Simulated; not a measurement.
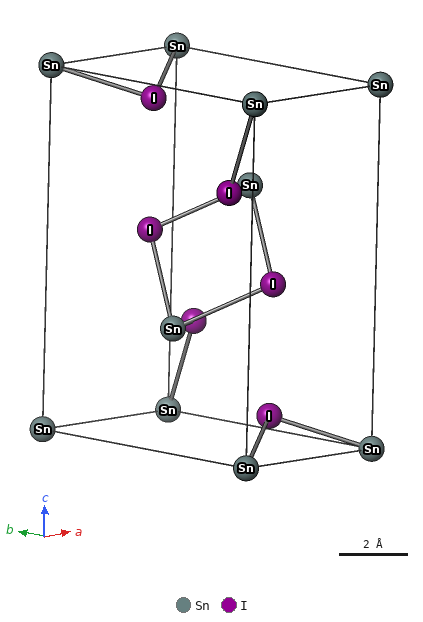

**Figure 1.** The structure as given in the input (ball-and-stick view of the cell of the calculation, seen at an oblique angle). An atom can appear more than once, as a periodic image. Near neighbours in the periodic cell (some may lie outside the picture): Sn has 6 I at 3.17 to 3.22 Å; Sn has 5 I at 3.01 to 3.27 Å; I has 3 Sn at 3.01 to 3.27 Å; I has 2 Sn at 3.17 Å.

**SnI$_{2}$: geometry relaxation (part 1 of 2)**

System: SnI$_{2}$ (P-1, 9 atoms in the cell).
Method: DFT PBEsol, scalar-relativistic, plane waves, PAW, no spin polarisation.

The structure derives from a Materials Project entry. It belongs to a series of runs on one base structure; here: the database's cell, atoms relaxed.

### The program's output
```
Warning: output.stress: scf.convergence.dr2_threshold = 1e-7 eV (the SCF's general default) is looser than the 9e-10 eV advised for a printed stress (1e-10 eV for each atom of the cell: 9). What an SCF threshold leaves in a stress goes as its square root, and in the free energy as the threshold itself, and one threshold admits the most on a small cell: of the crystals measured, under no hybrid functional and no lock of the moments, on runs that ended without the residual-converged pass, on stresses that held no estimate of that error, the worst erred by over 100 MPa in a component at 1e-7 eV an atom and by under 5 at 1e-10. Every solve of this run answers to scf.convergence.dr2_threshold, and the tensor of one is reported: a single SCF on the reported geometry and on this run's grids (its basis.xc_grid and basis.ecutrho_ratio typed), with scf.convergence.dr2_threshold at 9e-10 eV or tighter, prints it and tightens no other solve. Else set scf.convergence.dr2_threshold to 9e-10 eV or tighter. The threshold is an SCF's pass mark: one that does not reach it within its budget of iterations ends unconverged, or closes short of it on a stop that the run arms, and scf.convergence.dr2_threshold's page says what that costs each kind of run
Engine: dft, x86_64-unknown-linux-gnu
Pseudopotentials: kind: paw
Pseudopotential: Sn, paw, valence charge 14, recommended cutoff 420 eV (normal), Sn.paw
Pseudopotential: I, paw, valence charge 17, recommended cutoff 420 eV (normal), I.paw
Functional definition: PBEsol
  exchange = pbesol_x
  correlation = pbesol_c
Crystal: 9 atoms, lattice volume = 362.594 Å³
Basis set: ecut = 420 eV, 7115 PW (Γ), exchange–correlation on 64×108×150 points (8 copies of the dense FFT grid, shifted against one another)
Bands: 87, of which v1, the nominal top of the filled ones, is band 72 counted from 1 (71 counted from 0)
Symmetry: 2 space group operations
Space group: P-1 (ITA 2), of the structure as read, at distance tolerance 7.1e-5 Å
k-points: 52 of 96
Non-local potential: Sn, projectors of the file, l = 0: 2, l = 1: 2, l = 2: 2, l = 3: 2
Non-local potential: I, projectors of the file, l = 0: 2, l = 1: 2, l = 2: 2, l = 3: 2
PAW form: soft (Blöchl's): semilocal exchange-correlation on the pseudo side does not see the compensation charge
PAW frozen core: Sn, regenerated for the run's functional, and the local potential with it (the file was generated under x = pbe(κ = 0.804, μ = 0.2195149727645171), c = pbe(β = 0.06672455060314922))
PAW frozen core: I, regenerated for the run's functional, and the local potential with it (the file was generated under x = pbe(κ = 0.804, μ = 0.2195149727645171), c = pbe(β = 0.06672455060314922))
PAW one-centre angular grid: Sn, 590 points (default); XC on 64 Gauss nodes
PAW one-centre angular grid: I, 590 points (default); XC on 64 Gauss nodes
Initial density: superposition of atomic densities (neutral atoms: chi_scale 0, normalization atom), corrected by the library's trained network
Initial wavefunctions: pseudopotential atomic-orbital guess
Functional: x = pbesol(κ = 0.804, μ = 0.12345679012345678), c = pbesol(β = 0.046)
SCF iter   1: F=—  HF=-62447.298632 eV  |F-HF|=—  |Δ(HF+E_count)|=         —  Δρ=2.35e-3  dr2=5.99e-2  ethr=1.77e-3  ⟨swp⟩=7.9  Hψ=19307  notcnv=0  defer=48
preconditioner: auto → Resta (q_TF=auto, 2.339 Å⁻¹)  ε∞=3.6  [insulator: Δε(μ)=1.568 eV  Ē_g=8.887 eV  σ=0.020 eV  W_gap=1.00  n_scr=80 (ndim 8)  ℏωp=14.3 eV  f_vac=0.088  D(μ)=0.00/eV (n_scr^D=0)  ε∞_Penn≈3.6]
SCF iter   2: F=—  HF=-62447.280000 eV  |F-HF|=—  |Δ(HF+E_count)|=   1.86e-2  Δρ=1.35e-3  dr2=9.70e-3  ethr=4.16e-5  ⟨swp⟩=3.0  Hψ=8374  notcnv=0  defer=314
SCF iter   3: F=—  HF=-62447.278456 eV  |F-HF|=—  |Δ(HF+E_count)|=   1.54e-3  Δρ=3.85e-4  dr2=6.45e-4  ethr=6.74e-6  ⟨swp⟩=2.0  Hψ=8421  notcnv=0  defer=314
SCF iter   4: F=—  HF=-62447.278230 eV  |F-HF|=—  |Δ(HF+E_count)|=   2.26e-4  Δρ=1.71e-4  dr2=1.39e-4  ethr=4.48e-7  ⟨swp⟩=2.0  Hψ=7927  notcnv=0  defer=314
SCF iter   5: F=—  HF=-62447.278311 eV  |F-HF|=—  |Δ(HF+E_count)|=   8.11e-5  Δρ=4.26e-5  dr2=7.82e-6  ethr=9.63e-8  ⟨swp⟩=2.5  Hψ=7225  notcnv=0  defer=314
SCF iter   6: F=-62447.278313 eV  HF=-62447.278313 eV  |F-HF|=2.07e-7  |Δ(HF+E_count)|=   1.82e-6  Δρ=1.41e-5  dr2=1.38e-6  ethr=1.74e-9  ⟨swp⟩=19.1  Hψ=46702  notcnv=0
SCF 1 converged in 6 iterations: F = -62447.278313 eV  dr2 = 1.38e-6
  greatest PAW one-centre occupation: 0.999 electrons in one spin orbital (limit 2), on the I atom at site 6 (counted from 0), in its partial waves of l = 2
relax step   1: F+E_penalty+E_count = -62447.27831323 eV  Δ(F+E_penalty+E_count) = +0.000e0 eV  max|allowed force component| = 1.084e-1 eV/Å  Δτ_max = 0.0000 Å  (6 SCF iters, dr2 threshold 2.50e-6 eV, accepted)
Initial density: handed on by an earlier stage of this run
Initial wavefunctions: those handed on with the density
iter 1 solved again at ethr=8.45e-6 eV; its pass at ethr=3.10e-3 eV (dr2=1.22e-2 eV) is discarded
SCF iter   1: F=—  HF=-62447.295676 eV  |F-HF|=—  |Δ(HF+E_count)|=         —  Δρ=1.85e-3  dr2=1.26e-2  ethr=8.45e-6  ⟨swp⟩=2.0  Hψ=14443  notcnv=0  defer=314
preconditioner: auto → Resta (q_TF=auto, 2.339 Å⁻¹)  ε∞=3.6  [insulator: Δε(μ)=1.657 eV  Ē_g=8.946 eV  σ=0.020 eV  W_gap=1.00  n_scr=80 (ndim 8)  ℏωp=14.3 eV  f_vac=0.093  D(μ)=0.00/eV (n_scr^D=0)  ε∞_Penn≈3.6]
SCF iter   2: F=—  HF=-62447.291954 eV  |F-HF|=—  |Δ(HF+E_count)|=   3.72e-3  Δρ=7.46e-4  dr2=1.54e-3  ethr=8.45e-6  ⟨swp⟩=2.0  Hψ=7692  notcnv=0  defer=314
SCF iter   3: F=—  HF=-62447.291589 eV  |F-HF|=—  |Δ(HF+E_count)|=   3.64e-4  Δρ=2.28e-4  dr2=1.18e-4  ethr=1.07e-6  ⟨swp⟩=2.0  Hψ=7225  notcnv=0  defer=314
SCF iter   4: F=—  HF=-62447.291434 eV  |F-HF|=—  |Δ(HF+E_count)|=   1.56e-4  Δρ=3.58e-5  dr2=7.01e-6  ethr=8.19e-8  ⟨swp⟩=2.0  Hψ=5582  notcnv=0  defer=314
SCF iter   5: F=—  HF=-62447.291435 eV  |F-HF|=—  |Δ(HF+E_count)|=   1.78e-6  Δρ=1.26e-5  dr2=1.28e-6  ethr=5.10e-10  ⟨swp⟩=19.6  Hψ=37894  notcnv=0
SCF iter   6: F=-62447.291436 eV  HF=-62447.291436 eV  |F-HF|=3.88e-8  |Δ(HF+E_count)|=   2.61e-7  Δρ=5.91e-6  dr2=1.60e-7  ethr=5.10e-10  ⟨swp⟩=11.3  Hψ=32415  notcnv=0
SCF 2 converged in 6 iterations: F = -62447.291436 eV  dr2 = 1.60e-7
relax step   2: F+E_penalty+E_count = -62447.29143572 eV  Δ(F+E_penalty+E_count) = -1.312e-2 eV  max|allowed force component| = 6.318e-2 eV/Å  Δτ_max = 0.0606 Å  (6 SCF iters, dr2 threshold 7.34e-7 eV, accepted)
SCF iter   1: F=—  HF=-62447.302040 eV  |F-HF|=—  |Δ(HF+E_count)|=         —  Δρ=1.99e-3  dr2=1.54e-2  ethr=9.35e-5  ⟨swp⟩=6.0  Hψ=10606  notcnv=0  defer=314
preconditioner: auto → Resta (q_TF=auto, 2.339 Å⁻¹)  ε∞=3.6  [insulator: Δε(μ)=1.679 eV  Ē_g=8.956 eV  σ=0.020 eV  W_gap=1.00  n_scr=80 (ndim 8)  ℏωp=14.3 eV  f_vac=0.099  D(μ)=0.00/eV (n_scr^D=0)  ε∞_Penn≈3.6]
SCF iter   2: F=—  HF=-62447.297572 eV  |F-HF|=—  |Δ(HF+E_count)|=   4.47e-3  Δρ=7.55e-4  dr2=1.54e-3  ethr=1.07e-5  ⟨swp⟩=3.0  Hψ=8056  notcnv=0  defer=314
SCF iter   3: F=—  HF=-62447.297280 eV  |F-HF|=—  |Δ(HF+E_count)|=   2.92e-4  Δρ=2.55e-4  dr2=1.24e-4  ethr=1.07e-6  ⟨swp⟩=2.0  Hψ=7434  notcnv=0  defer=314
SCF iter   4: F=—  HF=-62447.297159 eV  |F-HF|=—  |Δ(HF+E_count)|=   1.21e-4  Δρ=5.14e-5  dr2=1.77e-5  ethr=8.63e-8  ⟨swp⟩=2.0  Hψ=7225  notcnv=0  defer=314
SCF iter   5: F=—  HF=-62447.297160 eV  |F-HF|=—  |Δ(HF+E_count)|=   1.04e-6  Δρ=1.52e-5  dr2=1.32e-6  ethr=1.23e-8  ⟨swp⟩=3.0  Hψ=7954  notcnv=0  defer=314
SCF iter   6: F=-62447.297160 eV  HF=-62447.297160 eV  |F-HF|=8.34e-8  |Δ(HF+E_count)|=   6.68e-7  Δρ=5.11e-6  dr2=1.44e-7  ethr=1.73e-10  ⟨swp⟩=19.3  Hψ=34736  notcnv=0
SCF 3 converged in 6 iterations: F = -62447.297160 eV  dr2 = 1.44e-7
relax step   3: F+E_penalty+E_count = -62447.29716034 eV  Δ(F+E_penalty+E_count) = -5.725e-3 eV  max|allowed force component| = 5.032e-2 eV/Å  Δτ_max = 0.0560 Å  (6 SCF iters, dr2 threshold 2.49e-7 eV, accepted)
SCF iter   1: F=—  HF=-62447.310617 eV  |F-HF|=—  |Δ(HF+E_count)|=         —  Δρ=2.60e-3  dr2=2.82e-2  ethr=1.63e-4  ⟨swp⟩=6.0  Hψ=10840  notcnv=0  defer=314
preconditioner: auto → Resta (q_TF=auto, 2.339 Å⁻¹)  ε∞=3.6  [insulator: Δε(μ)=1.693 eV  Ē_g=8.948 eV  σ=0.020 eV  W_gap=1.00  n_scr=80 (ndim 8)  ℏωp=14.3 eV  f_vac=0.103  D(μ)=0.00/eV (n_scr^D=0)  ε∞_Penn≈3.6]
SCF iter   2: F=—  HF=-62447.302539 eV  |F-HF|=—  |Δ(HF+E_count)|=   8.08e-3  Δρ=1.02e-3  dr2=3.08e-3  ethr=1.96e-5  ⟨swp⟩=3.0  Hψ=8355  notcnv=0  defer=314
SCF iter   3: F=—  HF=-62447.301986 eV  |F-HF|=—  |Δ(HF+E_count)|=   5.52e-4  Δρ=3.07e-4  dr2=2.37e-4  ethr=2.14e-6  ⟨swp⟩=2.0  Hψ=6799  notcnv=0  defer=314
SCF iter   4: F=—  HF=-62447.301890 eV  |F-HF|=—  |Δ(HF+E_count)|=   9.68e-5  Δρ=5.58e-5  dr2=1.95e-5  ethr=1.65e-7  ⟨swp⟩=2.0  Hψ=6206  notcnv=0  defer=314
SCF iter   5: F=—  HF=-62447.301894 eV  |F-HF|=—  |Δ(HF+E_count)|=   4.30e-6  Δρ=1.85e-5  dr2=2.75e-6  ethr=1.35e-8  ⟨swp⟩=2.0  Hψ=7226  notcnv=0  defer=314
SCF iter   6: F=-62447.301895 eV  HF=-62447.301894 eV  |F-HF|=1.38e-7  |Δ(HF+E_count)|=   5.98e-7  Δρ=7.41e-6  dr2=3.37e-7  ethr=5.97e-10  ⟨swp⟩=19.9  Hψ=37662  notcnv=0
SCF 4 converged in 6 iterations: F = -62447.301895 eV  dr2 = 3.37e-7
relax step   4: F+E_penalty+E_count = -62447.30189459 eV  Δ(F+E_penalty+E_count) = -4.734e-3 eV  max|allowed force component| = 4.166e-2 eV/Å  Δτ_max = 0.0843 Å  (6 SCF iters, dr2 threshold 8.60e-7 eV, accepted)
SCF iter   1: F=—  HF=-62447.303677 eV  |F-HF|=—  |Δ(HF+E_count)|=         —  Δρ=6.32e-4  dr2=2.44e-3  ethr=1.29e-5  ⟨swp⟩=4.0  Hψ=8300  notcnv=0  defer=314
preconditioner: auto → Resta (q_TF=auto, 2.339 Å⁻¹)  ε∞=3.6  [insulator: Δε(μ)=1.701 eV  Ē_g=8.954 eV  σ=0.020 eV  W_gap=1.00  n_scr=80 (ndim 8)  ℏωp=14.3 eV  f_vac=0.105  D(μ)=0.00/eV (n_scr^D=0)  ε∞_Penn≈3.6]
SCF iter   2: F=—  HF=-62447.303038 eV  |F-HF|=—  |Δ(HF+E_count)|=   6.39e-4  Δρ=2.56e-4  dr2=2.83e-4  ethr=1.70e-6  ⟨swp⟩=2.0  Hψ=8239  notcnv=0  defer=314
SCF iter   3: F=—  HF=-62447.302807 eV  |F-HF|=—  |Δ(HF+E_count)|=   2.30e-4  Δρ=8.79e-5  dr2=3.32e-5  ethr=1.97e-7  ⟨swp⟩=2.0  Hψ=7226  notcnv=0  defer=314
SCF iter   4: F=—  HF=-62447.302805 eV  |F-HF|=—  |Δ(HF+E_count)|=   2.00e-6  Δρ=2.23e-5  dr2=3.31e-6  ethr=2.30e-8  ⟨swp⟩=2.0  Hψ=5517  notcnv=0  defer=314
SCF iter   5: F=-62447.302806 eV  HF=-62447.302806 eV  |F-HF|=5.52e-8  |Δ(HF+E_count)|=   2.40e-7  Δρ=7.11e-6  dr2=2.95e-7  ethr=7.65e-10  ⟨swp⟩=19.3  Hψ=37448  notcnv=0
SCF 5 converged in 5 iterations: F = -62447.302806 eV  dr2 = 2.95e-7
relax step   5: F+E_penalty+E_count = -62447.30280559 eV  Δ(F+E_penalty+E_count) = -9.110e-4 eV  max|allowed force component| = 2.203e-2 eV/Å  Δτ_max = 0.0256 Å  (5 SCF iters, dr2 threshold 1.10e-6 eV, accepted)
SCF iter   1: F=—  HF=-62447.303218 eV  |F-HF|=—  |Δ(HF+E_count)|=         —  Δρ=1.69e-4  dr2=1.74e-4  ethr=9.05e-7  ⟨swp⟩=3.0  Hψ=8716  notcnv=0  defer=314
preconditioner: auto → Resta (q_TF=auto, 2.339 Å⁻¹)  ε∞=3.6  [insulator: Δε(μ)=1.703 eV  Ē_g=8.951 eV  σ=0.020 eV  W_gap=1.00  n_scr=80 (ndim 8)  ℏωp=14.3 eV  f_vac=0.105  D(μ)=0.00/eV (n_scr^D=0)  ε∞_Penn≈3.6]
SCF iter   2: F=—  HF=-62447.303169 eV  |F-HF|=—  |Δ(HF+E_count)|=   4.89e-5  Δρ=7.48e-5  dr2=2.96e-5  ethr=1.21e-7  ⟨swp⟩=2.0  Hψ=6036  notcnv=0  defer=314
SCF iter   3: F=—  HF=-62447.303008 eV  |F-HF|=—  |Δ(HF+E_count)|=   1.62e-4  Δρ=2.03e-5  dr2=2.12e-6  ethr=2.06e-8  ⟨swp⟩=2.0  Hψ=6393  notcnv=0  defer=314
SCF iter   4: F=—  HF=-62447.303008 eV  |F-HF|=—  |Δ(HF+E_count)|=   5.07e-8  Δρ=5.29e-6  dr2=1.85e-7  ethr=1.48e-9  ⟨swp⟩=2.0  Hψ=5326  notcnv=0  defer=314
SCF iter   5: F=-62447.303008 eV  HF=-62447.303008 eV  |F-HF|=1.05e-8  |Δ(HF+E_count)|=   3.29e-8  Δρ=1.93e-6  dr2=2.77e-8  ethr=9.42e-11  ⟨swp⟩=16.5  Hψ=32229  notcnv=0
SCF 6 converged in 5 iterations: F = -62447.303008 eV  dr2 = 2.77e-8
relax step   6: F+E_penalty+E_count = -62447.30300759 eV  Δ(F+E_penalty+E_count) = -2.020e-4 eV  max|allowed force component| = 1.070e-3 eV/Å  Δτ_max = 0.0054 Å  (5 SCF iters, dr2 threshold 1.36e-7 eV, accepted)
iter 1 solved again at ethr=1.92e-11 eV; its pass at ethr=3.10e-3 eV (dr2=2.77e-8 eV) is discarded
SCF iter   1: F=—  HF=-62447.303003 eV  |F-HF|=—  |Δ(HF+E_count)|=         —  Δρ=1.93e-6  dr2=2.78e-8  ethr=1.92e-11  ⟨swp⟩=1.0  Hψ=10920  notcnv=0
preconditioner: auto → Resta (q_TF=auto, 2.339 Å⁻¹)  ε∞=3.6  [insulator: Δε(μ)=1.702 eV  Ē_g=8.950 eV  σ=0.020 eV  W_gap=1.00  n_scr=80 (ndim 8)  ℏωp=14.3 eV  f_vac=0.105  D(μ)=0.00/eV (n_scr^D=0)  ε∞_Penn≈3.6]
SCF iter   2: F=-62447.303008 eV  HF=-62447.303008 eV  |F-HF|=4.99e-9  |Δ(HF+E_count)|=   4.21e-6  Δρ=9.13e-7  dr2=4.28e-9  ethr=1.92e-11  ⟨swp⟩=8.0  Hψ=24160  notcnv=0
SCF 7 converged in 2 iterations: F = -62447.303008 eV  dr2 = 4.28e-9
relax step   7: F+E_penalty+E_count = -62447.30300761 eV  Δ(F+E_penalty+E_count) = -1.637e-8 eV  max|allowed force component| = 1.063e-3 eV/Å  Δτ_max = 0.0000 Å  (2 SCF iters, accepted)
```

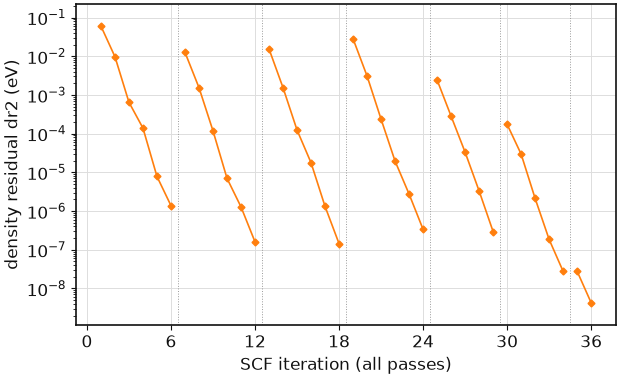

**Figure 2.** Convergence of the self-consistent field: density residual dr2 against the SCF iteration. The dotted lines part the SCF passes of the relaxation: geometry steps, rejected trials and re-solves on a re-selected basis. The 7 passes take 2 to 6 iterations each, 36 in all.

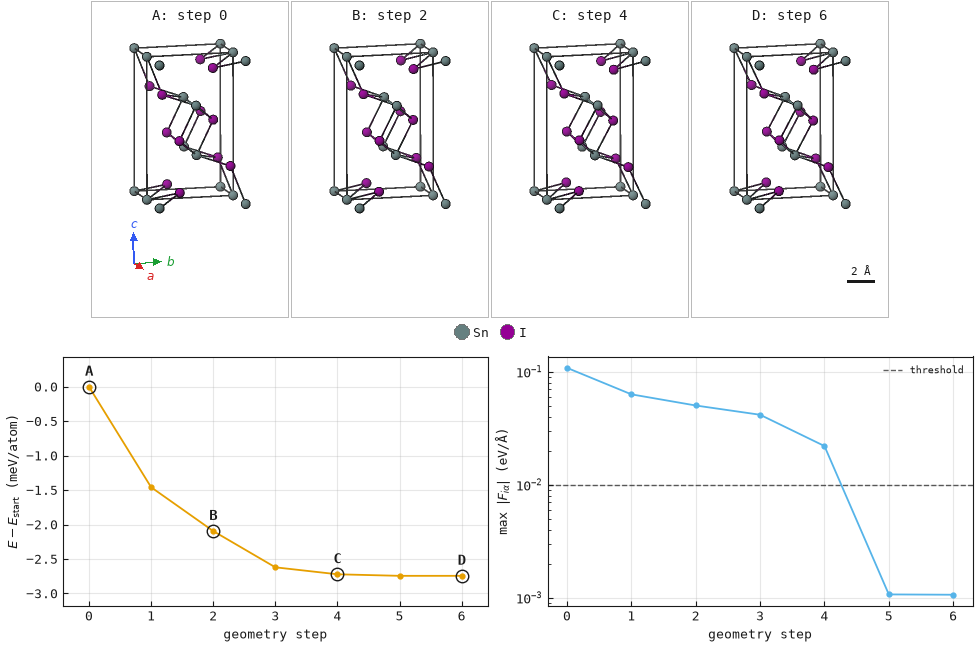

**Figure 3.** Frames of the relaxation (ball-and-stick view of the cell of the calculation, repeated 2 × 1 × 1, seen slightly off an axis) above the curves, on which the letters mark them (the first geometry is step 0 here and step 1 in the log).

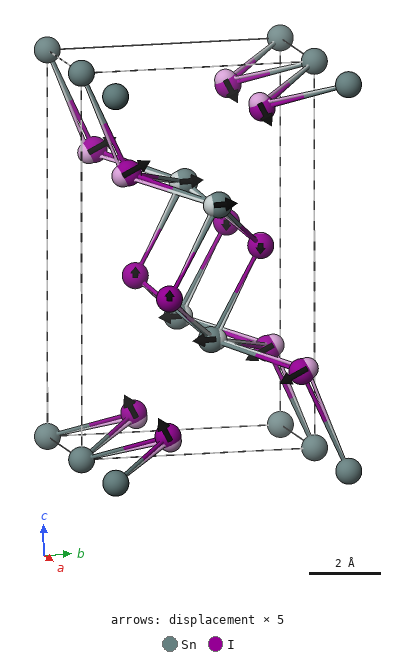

**Figure 4.** Start (faint) and end (solid) with the displacements as black arrows, magnified 5 times (ball-and-stick view of the cell of the calculation, repeated 2 × 1 × 1, seen slightly off an axis). Over 6 geometry steps the energy falls by 2.7 meV per atom. Largest force component: 0.11 eV/Å at the start, 0.0011 eV/Å at the end. The largest moves, 0.18 Å, are those of I4 and I5. By element the largest moves are I 0.18 Å, Sn 0.14 Å. The cell doesn't change. Among the contacts that change: Sn2–I7 3.264 → 3.221 Å, Sn1–I4 3.224 → 3.210 Å, Sn2–I6 3.010 → 3.020 Å, Sn1–I8 3.166 → 3.160 Å. Among the angles that change: Sn1–I4–Sn3 115.0° → 118.1°. The space group stays P-1 (No. 2). (Atoms are counted from 1 in the order of the input.)

```
SCF converged after 2 iterations
Free energy (F): -62447.303008 eV
Harris-Foulkes:  -62447.303008 eV  (|F-HF|=4.99e-9)
Internal energy: -62447.303008 eV  (E = F + TS)
E sigma→0 (E₀):  -62447.303008 eV
Fermi energy:    6.209573 eV
--- Per-component energies (eV) ---
  E_band       = -2761.527121
  E_kinetic    = 1686.050816
  E_local      = -15863.577630  (includes V_loc(G=0)·N_el)
  E_nonlocal   = -628.469487
  E_hartree    = 8321.529627
  E_xc         = -1900.127525
  E_vxc        = -1058.742611  (∫ρ·V_xc dr)
  E_paw        = -40598.698254  (= ΣΔE_a)
  E_vpaw       = -3539.847526  (= ΣTr[D̂ρ^β])
  E_aug_tail   = 0.000066  (compensation charges beyond the density's cutoff)
  E_ewald      = -13467.337991
  E_core_change = 3.327372  (= ΣΔE_core)
  E_smearing   = -0.000000  (= −TS)
  E_closure    = 0.000000  (closes the sum)
  Σ components = -62447.303008   (vs F -62447.303008, Δ=0.00e0)
```

Time and hardware: the PBEsol relaxation behind this (9 atoms in its input) took 9.4 min on 2 threads of Intel Xeon at 2.5 GHz (Skylake/Cascade Lake), with a peak memory of 1.4 GiB. Launch command: `dft run input.yaml --threads 2 --pin off --max-ram 5120MiB --backend cpu --events-out ev --progress --plain --runs-dir out`. The host was shared with other jobs. The program was a development build.
